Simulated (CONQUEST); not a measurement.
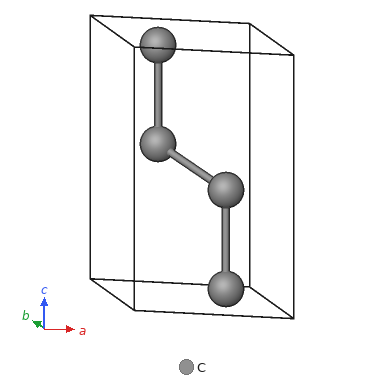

System: C, space group P6_3/mmc (No. 194). The picture shows the conventional cell.

The given structure:
```cif
data_structure
_symmetry_space_group_name_H-M 'P 1'
_symmetry_Int_Tables_number 1
_cell_length_a 2.5221
_cell_length_b 4.1186
_cell_length_c 4.3684
_cell_angle_alpha 90.000
_cell_angle_beta 90.000
_cell_angle_gamma 90.000
_cell_volume 45.38
loop_
_atom_site_label
_atom_site_type_symbol
_atom_site_fract_x
_atom_site_fract_y
_atom_site_fract_z
_atom_site_occupancy
C1 C 0.00000 0.93750 0.33333 1
C2 C 0.50000 0.93750 0.83333 1
C3 C 0.00000 0.43750 0.66667 1
C4 C 0.50000 0.43750 0.16667 1
C5 C 0.00000 0.56250 0.33333 1
C6 C 0.50000 0.56250 0.83333 1
C7 C 0.00000 0.06250 0.66667 1
C8 C 0.50000 0.06250 0.16667 1
```

Computed with CONQUEST 1.3: DFT in numerical atomic orbitals with pseudopotentials, no spin polarisation; energies at scaled volumes of the given cell, shape and fractions fixed, counted from the fit's minimum, third-order Birch-Murnaghan fit. Level: PBE.

k mesh 10×7×6; occupations Fermi–Dirac; smearing width 0.05 eV; potentials PseudoDojo NC PBE; program settings basis DZ, grid points 24,40,48.

Describe the result: the energy and pressure against volume. The volume takes the values 5.3318, 5.4452, 5.5587, 5.6721, 5.7856, 5.8990, 6.0124 Å³/atom.

A third-order Birch–Murnaghan fit gives V0 = 5.87 Å³/atom, B0 = 406 GPa and B′ = 4.4. The energy is 73.08 meV/atom at volume 5.3318 Å³/atom and 4.44 meV/atom at 6.0124 Å³/atom; the lowest computed point is at volume 5.8990 Å³/atom (0.21 meV/atom), in a single well. The pressure falls from 47.33 GPa at volume 5.3318 Å³/atom to −9.81 GPa at 6.0124 Å³/atom, and changes sign near 5.87 Å³/atom.

```
volume (Å³/atom)  energy (meV/atom)  pressure (GPa)
          5.3318              73.08           47.33
          5.4452              43.70           35.93
          5.5587              22.37           24.61
          5.6721               8.62           14.71
          5.7856               1.45            5.63
          5.8990               0.21           -2.13
          6.0124               4.44           -9.81
```

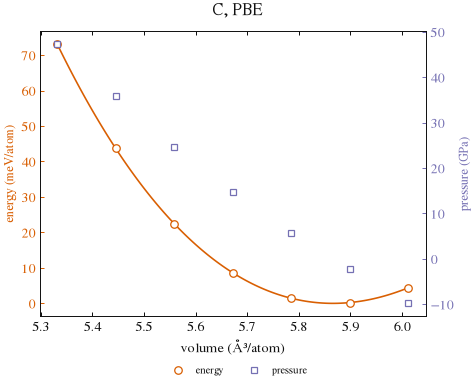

Caveats: small atomic basis; shape and atomic fractions are frozen while scaling, which makes layered, chain and framework solids too stiff.

Timing: the PBE equation of state behind this needed 12 min of wall time on one thread of Intel Xeon Platinum 8259CL (Skylake/Cascade Lake). The host was shared with other jobs.
